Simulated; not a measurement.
## Levels of theory for the phonons of LaAgSb2 (P4/nmm)

Which level is worth its cost for the vibrations of LaAgSb2 (P4/nmm)?

Main program and level: unnamed code; DFT PBEsol, scalar-relativistic, plane waves, PAW, in the first sound run; inputs show where later runs differ.

The database entry behind the starting cell differs from later determinations by our own check (an axis about 0.8 % short against later determinations), so it need not match the best structure at ambient conditions.

## 1. Starting point

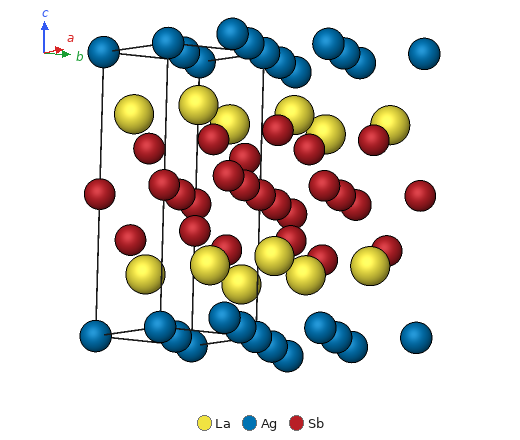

The cell as given, from a free direction (lanthanum yellow, silver blue, antimony red). 2×2×1 cells are drawn. Some periodic images of atoms are drawn too.

## 2. Rough relaxation

The start is far from rest, so a relaxation with loose tolerances brings it close first.

input.yaml reads:

```yaml
crystal:
  lattice:
    - [4.359, 0.0, 0.0]
    - [0.0, 4.359, 0.0]
    - [0.0, 0.0, 10.787]
  atoms:
    - { symbol: La, position: [0.5, 0.0, 0.7651] }
    - { symbol: La, position: [0.0, 0.5, 0.2349] }
    - { symbol: Ag, position: [0.0, 0.0, 0.0] }
    - { symbol: Ag, position: [0.5, 0.5, 0.0] }
    - { symbol: Sb, position: [0.5, 0.0, 0.322] }
    - { symbol: Sb, position: [0.0, 0.5, 0.678] }
    - { symbol: Sb, position: [0.0, 0.0, 0.5] }
    - { symbol: Sb, position: [0.5, 0.5, 0.5] }
kpoints:
  mp_grid: { grid: [6, 6, 2] }
hamiltonian:
  xc: pbesol
scf:
  occupations: { method: gaussian, width: 0.1 }
output:
  forces: true
  stress: true
  eigenvalues: true
relax:
  adjacent_minimum: "off"
  f_tol: 0.05
  max_steps: 80
  cell: { stress_tol: 0.5 }
```

Command:

```
$ dft run input.yaml --threads 16 --pin off --max-ram 61440MiB --backend cuda --events-out ev --progress --plain --runs-dir out
```

Numbers of over 12 decimals in the logs are rounded to 6 here.

The program printed:

```text
The last accepted step is kept in <dir> (removed where the run ends without a failure and the disk answers)
Engine: dft, aarch64-unknown-linux-gnu
Pseudopotentials: kind: paw
Pseudopotential: La, paw, valence charge 11, recommended cutoff 420 eV (normal), La.paw
Pseudopotential: Ag, paw, valence charge 19, recommended cutoff 420 eV (normal), Ag.paw
Pseudopotential: Sb, paw, valence charge 15, recommended cutoff 420 eV (normal), Sb.paw
Functional definition: PBEsol
  exchange = pbesol_x
  correlation = pbesol_c
[...]
F+E_penalty+E_count = -53005.61640610 eV   max|allowed force component| = 1.161e-2 eV/Å   (the final SCF, on the basis selected at the relaxed cell)
  cell:  # Å, volume = 204.1357 Å³
    - [4.369089, 0.0, 0.0]
    - [0, 4.369089, 0.0]
    - [0.0, 0.0, 10.693924]
  atoms:
    - { symbol: La, position: [0.5, 0, 0.742131] }
    - { symbol: La, position: [0, 0.5, 0.257869] }
    - { symbol: Ag, position: [0, 0, -4.824483570900547e-19] }
    - { symbol: Ag, position: [0.5, 0.5, -4.824483570900547e-19] }
    - { symbol: Sb, position: [0.5, 0, 0.170638] }
    - { symbol: Sb, position: [0, 0.5, 0.829362] }
    - { symbol: Sb, position: [0, 0, 0.5] }
    - { symbol: Sb, position: [0.5, 0.5, 0.5] }
```

It took 6.3 s on 1 × NVIDIA GB200 with 16 threads of Arm Neoverse V2, shared host; peak memory 1.2 GiB.

The steps of the relaxation:

```csv
step,energy less that of the first step (eV),largest force component (eV/Å),pressure (GPa),volume (Å³)
1,0.0000,3.9996,7.85,204.96
2,-1.5251,2.5326,2.60,212.71
3,-2.3740,1.6966,0.94,213.15
4,-3.0871,1.6002,-0.30,212.09
5,-3.9633,1.7823,-0.99,208.96
6,-4.8060,1.7382,-1.28,205.96
7,-5.4675,1.4640,-0.54,201.77
8,-5.9160,0.9355,0.30,199.50
9,-6.1858,0.1766,0.27,201.63
10,-6.2384,0.3949,0.30,204.30
11,-6.2656,0.0551,-0.27,205.05
12,-6.2679,0.0116,0.04,204.14
13,-6.2677,0.0116,0.04,204.14
```

The log counts 1 steps on a newly chosen plane-wave basis, not all of them marked here; energy and pressure can jump at such steps.

Forces are held to the 16 operations that the run works with; a distortion that breaks them can't arise in this run.

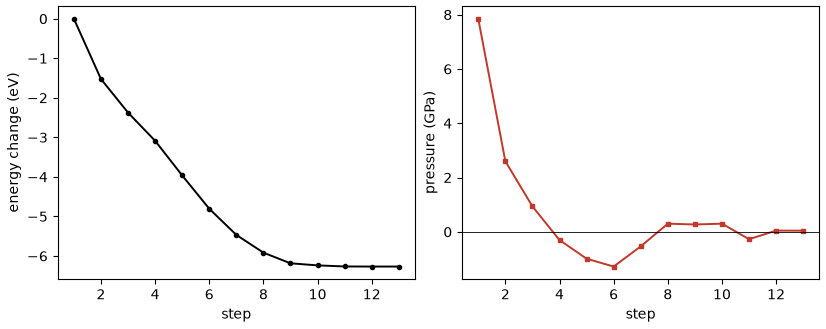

Energy and pressure along the relaxation.

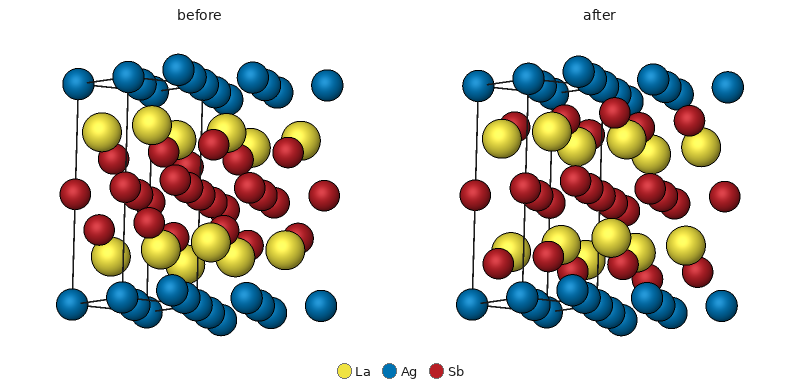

The structure before and after the relaxation, drawn at the same scale.

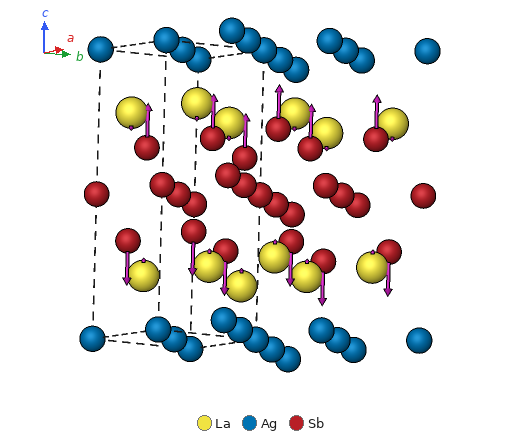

Displacements in the relaxation, scaled, measured against the changing cell; the longest in the cell stands for 1.62 Å. 2×2×1 cells are drawn. Some periodic images of atoms are drawn too.

```csv
"conventional cell, symmetrised",before,after,change
a (Å),4.359,4.369,+0.2 %
b (Å),4.359,4.369,+0.2 %
c (Å),10.787,10.694,-0.9 %
volume (Å³/atom),25.62,25.52,-0.4 %
```

The atoms that moved most (Å, as changes of fractional coordinates times the final cell):

```
atom     dx     dy      dz  length
 Sb5  0.000  0.000  -1.619   1.619
 Sb6  0.000  0.000   1.619   1.619
 La1  0.000  0.000  -0.246   0.246
 La2  0.000  0.000   0.246   0.246
```

Numbers from this step:

```yaml
pressure: 0.04295 GPa
volume_per_atom: 25.52 Å³
gap_on_the_k_mesh: 0 eV
```

In this step the volume went from 25.62 to 25.52 Å³/atom.

## 3. Relaxation

Harmonic phonons are second derivatives at a point where the forces vanish, and they are wanted at zero stress, so atoms and cell are relaxed first.

input.yaml reads:

```yaml
crystal:
  lattice:
    - [4.3690889222, 0.0, 0.0]
    - [0.0, 4.3690889222, 0.0]
    - [0.0, 0.0, 10.6939244233]
  atoms:
    - { symbol: La, position: [0.5, 0.0, 0.7421308844] }
    - { symbol: La, position: [0.0, 0.5, 0.2578691156] }
    - { symbol: Ag, position: [0.0, 0.0, 0.0] }
    - { symbol: Ag, position: [0.5, 0.5, 0.0] }
    - { symbol: Sb, position: [0.5, 0.0, 0.1706383762] }
    - { symbol: Sb, position: [0.0, 0.5, 0.8293616238] }
    - { symbol: Sb, position: [0.0, 0.0, 0.5] }
    - { symbol: Sb, position: [0.5, 0.5, 0.5] }
kpoints:
  mp_grid: { grid: [8, 8, 4] }
hamiltonian:
  xc: pbesol
scf:
  occupations: { method: gaussian, width: 0.1 }
output:
  forces: true
  stress: true
  eigenvalues: true
relax:
  adjacent_minimum: "off"
  f_tol: 0.005
  max_steps: 80
  cell: { stress_tol: 0.05 }
```

The program printed:

```text
[...]
GPU FFT provider: cuFFT
GPU libraries: cuBLAS 13.8.1, cuFFT 12.4.0, cuSOLVER 12.3.2
[...]
Crystal: 8 atoms, lattice volume = 204.136 Å³
Basis set: ecut = 420 eV, 4035 PW (Γ), exchange–correlation on 60×60×144 points (8 copies of the dense FFT grid, shifted against one another)
[...]
cell:  # Å, volume = 204.3657 Å³
    - [4.373506, 0, 0.0]
    - [0, 4.373506, 0.0]
    - [0.0, 0.0, 10.684360]
  atoms:
    - { symbol: La, position: [0.5, 0, 0.741404] }
    - { symbol: La, position: [0, 0.5, 0.258596] }
    - { symbol: Ag, position: [0, 0, 0] }
    - { symbol: Ag, position: [0.5, 0.5, 0] }
    - { symbol: Sb, position: [0.5, 0, 0.170064] }
    - { symbol: Sb, position: [0, 0.5, 0.829936] }
    - { symbol: Sb, position: [0, 0, 0.5] }
    - { symbol: Sb, position: [0.5, 0.5, 0.5] }
[key lines of the parts left out:]
SCF converged after 6 iterations
Free energy (F): -53005.585812 eV
Fermi energy:    12.684745 eV
P = ⅓ Tr σ = 0.0009 GPa (0.009 kbar)
```

Wall time 3.4 s (1 × NVIDIA GB200 with 16 threads); peak memory 1.2 GiB.

The steps of the relaxation:

```csv
step,energy less that of the first step (eV),largest force component (eV/Å),pressure (GPa),volume (Å³)
1,0.0000,0.0664,0.07,204.14
2,0.0000,0.0658,-0.11,204.69
3,-0.0010,0.0016,0.00,204.37
4*,-0.0010,0.0015,0.00,204.37
```

Relaxation steps marked * repeat the geometry before them on a plane-wave basis chosen anew for their cell, so energy and pressure can jump there.

Forces are held to the 16 operations that the run works with; a distortion that breaks them can't arise in this run.

```
conventional cell, symmetrised  before   after  change
                         a (Å)   4.369   4.374  +0.1 %
                         b (Å)   4.369   4.374  +0.1 %
                         c (Å)  10.694  10.684  -0.1 %
              volume (Å³/atom)   25.52   25.55  +0.1 %
```

The relaxed structure:

```cif
data_structure
_symmetry_space_group_name_H-M 'P 1'
_symmetry_Int_Tables_number 1
_cell_length_a 4.3735
_cell_length_b 4.3735
_cell_length_c 10.6844
_cell_angle_alpha 90.000
_cell_angle_beta 90.000
_cell_angle_gamma 90.000
_cell_volume 204.37
loop_
_atom_site_label
_atom_site_type_symbol
_atom_site_fract_x
_atom_site_fract_y
_atom_site_fract_z
_atom_site_occupancy
La1 La 0.50000 0.00000 0.74140 1
La2 La 0.00000 0.50000 0.25860 1
Ag3 Ag 0.00000 0.00000 0.00000 1
Ag4 Ag 0.50000 0.50000 0.00000 1
Sb5 Sb 0.50000 0.00000 0.17006 1
Sb6 Sb 0.00000 0.50000 0.82994 1
Sb7 Sb 0.00000 0.00000 0.50000 1
Sb8 Sb 0.50000 0.50000 0.50000 1
```

Numbers from this step:

| Property | Result |
| --- | --- |
| pressure | 9.35e-4 GPa |
| volume per atom | 25.55 Å³ |

In this step the volume went from 25.52 to 25.55 Å³/atom.

## 4. Tight relaxation

Phonons need a cell at rest on their own settings, so the relaxation is repeated with tight tolerances on forces and stress, using the mesh and the filling of the phonon run that follows.

input.yaml reads:

```yaml
crystal:
  lattice:
    - [4.3735063991, 0.0, 0.0]
    - [0.0, 4.3735063991, 0.0]
    - [0.0, 0.0, 10.6843598059]
  atoms:
    - { symbol: La, position: [0.5, 0.0, 0.7414042442] }
    - { symbol: La, position: [0.0, 0.5, 0.2585957558] }
    - { symbol: Ag, position: [0.0, 0.0, 0.0] }
    - { symbol: Ag, position: [0.5, 0.5, 0.0] }
    - { symbol: Sb, position: [0.5, 0.0, 0.1700642325] }
    - { symbol: Sb, position: [0.0, 0.5, 0.8299357675] }
    - { symbol: Sb, position: [0.0, 0.0, 0.5] }
    - { symbol: Sb, position: [0.5, 0.5, 0.5] }
kpoints:
  mp_grid: { grid: [8, 8, 4] }
hamiltonian:
  xc: pbesol
scf:
  occupations: { method: methfessel_paxton, width: 0.15 }
output:
  forces: true
  stress: true
  eigenvalues: true
relax:
  adjacent_minimum: "off"
  f_tol: 0.001
  max_steps: 60
  cell: { stress_tol: 0.01 }
```

The program printed:

```text
[...]
GPU FFT provider: cuFFT
GPU libraries: cuBLAS 13.8.1, cuFFT 12.4.0, cuSOLVER 12.3.2
[...]
Crystal: 8 atoms, lattice volume = 204.366 Å³
Basis set: ecut = 420 eV, 4019 PW (Γ), exchange–correlation on 60×60×144 points (8 copies of the dense FFT grid, shifted against one another)
[...]
- [0, 4.372046, 0.0]
    - [0.0, 0.0, 10.692498]
  atoms:
    - { symbol: La, position: [0.500000, 0, 0.741419] }
    - { symbol: La, position: [0, 0.500000, 0.258581] }
    - { symbol: Ag, position: [0, 0, 0] }
    - { symbol: Ag, position: [0.500000, 0.500000, 0] }
    - { symbol: Sb, position: [0.500000, 0, 0.170020] }
    - { symbol: Sb, position: [0, 0.500000, 0.829980] }
    - { symbol: Sb, position: [0, 0, 0.500000] }
    - { symbol: Sb, position: [0.500000, 0.500000, 0.500000] }
[key lines of the parts left out:]
SCF converged after 8 iterations
Free energy (F): -53005.580051 eV
Fermi energy:    12.683144 eV
P = ⅓ Tr σ = -0.0011 GPa (-0.011 kbar)
```

Run time: 3.4 s. Hardware: 1 × NVIDIA GB200 with 16 threads; peak memory 1.1 GiB; 18 s of CPU time.

Little changed from the start: no atom moved by 0.005 Å and no cell edge by 0.1 %.

This step gave:

```
pressure : -0.001088 GPa
```

The largest force component left is 0.39 meV/Å and the pressure is -0.001 GPa, within the tolerances set. The cell now holds 25.55 Å³/atom.

## 5. Phonons at this level, level PBEsol, PAW

Phonons at the base level, against which the other rungs are read.

input.yaml reads:

```yaml
crystal:
  lattice:
    - [4.3720459248, 0.0, 0.0]
    - [0.0, 4.3720459248, 0.0]
    - [0.0, 0.0, 10.6924981454]
  atoms:
    - { symbol: La, position: [0.5, 0.0, 0.7414186119] }
    - { symbol: La, position: [0.0, 0.5, 0.2585813881] }
    - { symbol: Ag, position: [0.0, 0.0, 0.0] }
    - { symbol: Ag, position: [0.5, 0.5, 0.0] }
    - { symbol: Sb, position: [0.5, 0.0, 0.1700199446] }
    - { symbol: Sb, position: [0.0, 0.5, 0.8299800554] }
    - { symbol: Sb, position: [0.0, 0.0, 0.5] }
    - { symbol: Sb, position: [0.5, 0.5, 0.5] }
kpoints:
  mp_grid: { grid: [8, 8, 4] }
hamiltonian:
  xc: pbesol
scf:
  occupations: { method: methfessel_paxton, width: 0.15 }
output:
  eigenvalues: true
phonons:
  method: dfpt
```

The program printed:

```text
zone centre: on kpoints.mp_grid the ground state, and the responses unless they are solved on pairs of k-points, stand on 75 of the mesh's 256 k-points, reduced under 4 symmetry operations, with k and −k counted as one. Each operation leaves every solved displacement unchanged or reverses it
[...]
GPU FFT provider: cuFFT
GPU libraries: cuBLAS 13.8.1, cuFFT 12.4.0, cuSOLVER 12.3.2
[...]
Crystal: 8 atoms, lattice volume = 204.385 Å³
Basis set: ecut = 420 eV, 4035 PW (Γ), exchange–correlation on 60×60×144 points (8 copies of the dense FFT grid, shifted against one another)
Bands: 72, of which v1, the nominal top of the filled ones, is band 60 counted from 1 (59 counted from 0)
Symmetry: 16 space group operations
k-points: 75 of 256 (irreducible under 4 space group operations, time reversal used)
[...]
GPU buffer pool allocated for 64800 grid points (all kernels)
[...]
SCF iter   1: F=—  HF=-53005.596998 eV  |F-HF|=—  |Δ(HF+E_count)|=         —  Δρ=6.09e-3  dr2=1.10e-1  ethr=1.77e-3  ⟨swp⟩=6.0  Hψ=19109  notcnv=0
[...]
SCF iter  12: F=-53005.580051 eV  HF=-53005.580051 eV  |F-HF|=7.28e-12  |Δ(HF+E_count)|=  2.18e-11  S|Δr|=    0.00e0  Δρ=4.59e-8  dr2=6.57e-12  ethr=1.00e-12  ⟨swp⟩=9.5  Hψ=39780  notcnv=0
SCF 1 converged in 12 iterations: F = -53005.580051 eV  dr2 = 6.57e-12
[...]
NSCF: frozen V_eff on 45 k-points
WARN: eigensolver did not converge (k=16): 1 band(s) unlocked after 20 sweeps at ethr=1.74e-12 eV (storage-precision floor; scheduled 1.00e-12 eV) (lowest unlocked band 71, counted from 0; max residual 1.03e-4 eV among the unlocked bands, 1.03e-4 eV over every band; other slots of this pass that fall short are told together in one closing line; warning suppressed until the next SCF loop or pass starts)
WARN: eigensolver did not converge in 3 slots of this pass, the one above among them; of largest residual over every band (k=16): 1 band(s) unlocked (lowest unlocked band 71, counted from 0; max residual 1.03e-4 eV among the unlocked bands, 1.03e-4 eV over every band); of lowest unlocked band (k=16): band 71
[...]
DFPT response loops at q = (0, 0, 0) (fractional): preconditioner auto → Kerker (q_TF=auto, 2.497 Å⁻¹) (partly filled bands, converged f_vac=0.000); β = 1.00, the filter's whole step (`scf.mixing.beta` (0.50) is not read by the response loops under this deck's `scf.mixing.preconditioner`; to damp them name `kerker` or `kerker_dos`, under which they read `scf.mixing.beta`, and type it under 1.00, their step now; both keys bind the ground state too); Anderson in place of MSR1; while a model of the screening serves, it and β = 1 on shorter waves in the place of filter and β
SCF converged after 12 iterations
[...]
Free energy (F): -53005.580051 eV
[...]
Internal energy: -53005.582645 eV  (E = F + TS)
E sigma→0 (E₀):  -53005.580700 eV
Entropy (-TS):   0.002594 eV (0.324 meV/atom)
Fermi energy:    12.683144 eV
[...]
--- Band table (eV; the first three rows and the last of 75) ---
  k-point 0: bands = [... 56 lower, 11.4928, 11.9577, 12.9706, 13.0572, 13.0572, 14.0981, 14.4976, 14.6660, ... 8 higher]
  k-point 1: bands = [... 56 lower, 11.5625, 11.7351, 12.8761, 13.0884, 13.0884, 14.0855, 14.4405, 14.6761, ... 8 higher]
  k-point 2: bands = [... 56 lower, 11.4575, 11.6424, 12.7713, 13.1190, 13.1190, 14.0747, 14.4054, 14.6595, ... 8 higher]
  k-point 74: bands = [... 56 lower, 10.6988, 10.6988, 11.0583, 11.0583, 14.3420, 14.3420, 14.6219, 14.6219, ... 8 higher]
--- Phonons (Γ-DFPT): 8 representative perturbations + reference (Σ response iterations 38) ---
  ASR residual: 1.666e-4 → 0.000e0 eV/Å²; symmetrization residual: 3.545e-9 eV/Å²
  ASR residual per site (eV/Å²): 5.95e-5 5.95e-5 1.67e-4 1.67e-4 6.44e-5 6.44e-5 4.86e-6 4.86e-6
  Γ frequencies (cm⁻¹): 0.00 0.00 0.00 53.94 53.94 59.31 59.31 77.26 79.79 79.79 94.25 94.25 100.06 102.92 103.29 103.29 109.91 122.84 131.14 142.01 142.48 142.48 161.61 161.61
  non-analytic LO–TO correction: not included (Born effective charges unavailable; polar crystals: no LO–TO splitting at Γ)
```

The job ended after 11 s (1 × NVIDIA GB200 with 16 threads; peak memory 5.1 GiB).

The column dr2 measures how far the density is from self-consistency, as an energy; F and HF (Harris–Foulkes) agree once it is small.

This step gave:

```yaml
sum_rule_residual_before_enforcement: 1.67e-4 eV/Å²
point_group: 4/mmm
highest_optical_mode_at_the_zone_centre_no_lo_to_term: 161.6 cm⁻¹
lowest_optical_zone_centre_mode: 53.94 cm⁻¹
```

Patterns of degenerate modes are one choice out of their space. Modes at Γ, with each element's share of the kinetic energy:

```
mode  frequency (cm⁻¹)  symmetry  La %  Ag %  Sb %
   1               0.0  acoustic    28    22    50
   2               0.0  acoustic    28    22    50
   3               0.0  acoustic    28    22    50
   4              53.9        Eg    37    19    44
   5              53.9        Eg    37    19    44
   6              59.3        Eu     1    23    76
   7              59.3        Eu     1    23    76
   8              77.3       A2u    15    21    64
   9              79.8        Eg     0    10    89
  10              79.8        Eg     0    10    89
  11              94.2        Eu    36    50    14
  12              94.2        Eu    36    50    14
  13             100.1       B1g     0    44    56
  14             102.9       B1g     0    56    44
  15             103.3        Eg    36    58     6
  16             103.3        Eg    36    58     6
  17             109.9       A1g    59     0    41
  18             122.8       A1g    41     0    59
  19             131.1       A2u    29    20    50
  20             142.0       A2u    28    36    36
  21             142.5        Eu    35     4    61
  22             142.5        Eu    35     4    61
  23             161.6        Eg    26    13    61
  24             161.6        Eg    26    13    61
```

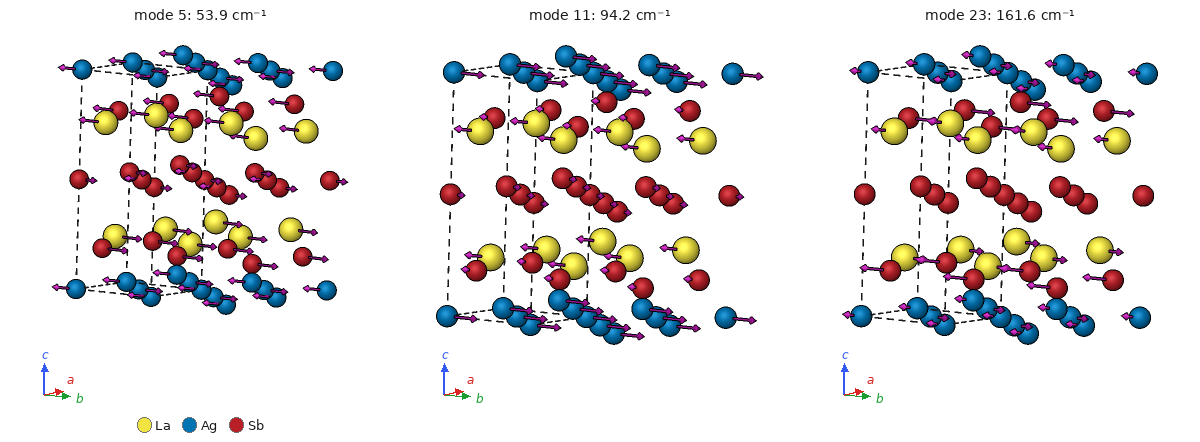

Displacement patterns of modes 5, 11 and 23 at Γ; arrows are exaggerated. 2×2×1 cells are drawn. Some periodic images of atoms are drawn too.

Acoustic zeros apart, the lowest mode solved is real, 53.9 cm⁻¹.

(Continued in part 2 of 2.)

[Logs are printed without paths, hosts, clocks, repeated set-up lines and the standing remarks that a program may print on its own settings, such as how far it seeks lower states.]

[Hosts, paths, dates, database ids (printed as entryN), source tags and the programs' standing remarks are cut or masked in the printed files.]
